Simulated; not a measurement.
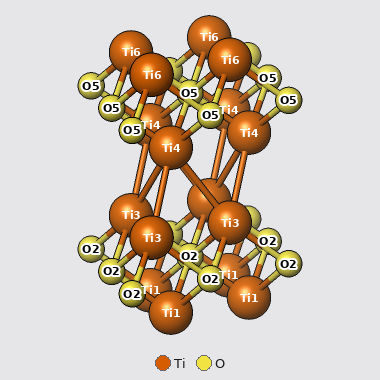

The system is H on a Ti₂O(001) slab cut from the P-3m1 phase, its upper half relaxed before the scan (6 atoms of substrate and one adsorbate in a 1 × 1 cell); the picture shows it without the atoms that are moved over the map. H is moved along a line over the surface and along the normal, above a rigid substrate. The first coordinate is: position of H7 along the long diagonal of the hexagonal surface cell, from above Ti6; the second: height of H7 above the plane of Ti6. The scan uses a 9 × 8 grid. At 13 points there is no value (left out of the scan, as a rule where atoms come close). Points are written as (first, second). Energies: eV, counted from the lowest grid point. The electronic state followed may not be the lowest one. Level of theory: DFT PBE, scalar-relativistic, plane waves, PAW. Settings: cutoff 420 eV, k-mesh 9×9×1, gaussian smearing 0.1 eV, spin-polarised.

Range: position of H7 along the long diagonal of the hexagonal surface cell from 0.00 to 4.59 Å; height of H7 above the plane of Ti6 from 0.39 to 3.67 Å.

Q: Predict the map.

A: The lowest grid point is at (3.44 Å, 0.81 Å) [nearest 3 Ti at 1.90 Å]. The highest grid point, (0.00 Å, 3.67 Å) [nearest 1 Ti at 3.67 Å], lies 3.57 eV above the lowest.

| second ↓, first → | 0.00 | 0.57 | 1.15 | 1.72 | 2.29 | 2.87 | 3.44 | 4.01 | 4.59 |
| --- | --- | --- | --- | --- | --- | --- | --- | --- | --- |
| 3.67 | 3.57 | 3.57 | 3.57 | 3.57 | 3.57 | 3.57 | 3.57 | 3.57 | 3.57 |
| 2.97 | 3.29 | 3.28 | 3.27 | 3.26 | 3.27 | 3.27 | 3.27 | 3.27 | 3.29 |
| 2.47 | 2.77 | 2.71 | 2.61 | 2.57 | 2.60 | 2.62 | 2.60 | 2.63 | 2.71 |
| 2.07 | 2.13 | 1.96 | 1.78 | 1.73 | 1.77 | 1.79 | 1.76 | 1.81 | 1.97 |
| 1.65 | 1.73 | 1.39 | 0.96 | 0.85 | 0.89 | 0.90 | 0.84 | 0.98 | 1.40 |
| 1.23 | – | 2.44 | 0.68 | 0.27 | 0.38 | 0.33 | 0.15 | 0.67 | 2.49 |
| 0.81 | – | – | – | 0.38 | 0.65 | 0.48 | 0.00 | – | – |
| 0.39 | – | – | – | 1.43 | – | – | 0.45 | – | – |

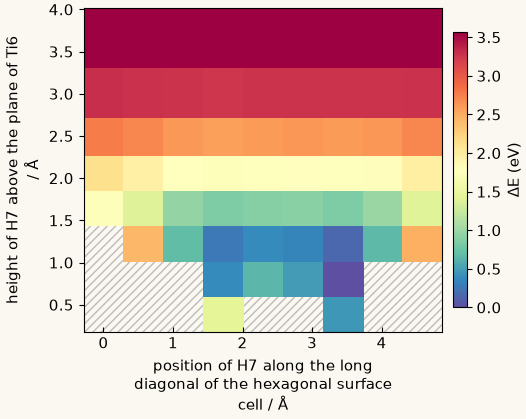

The picture shows one coloured cell a grid point, hatched blanks where no value was computed.

Each point was launched as `dft run input.yaml --threads 2 --pin off --max-ram 6144MiB --backend cpu --events-out ev --progress --plain --runs-dir out`. The whole map (59 points run) took 25 min on 2 threads of Intel(R) Xeon(R) 6975P-C (Granite Rapids) (shared host).

PAW datasets: the set soft_1.
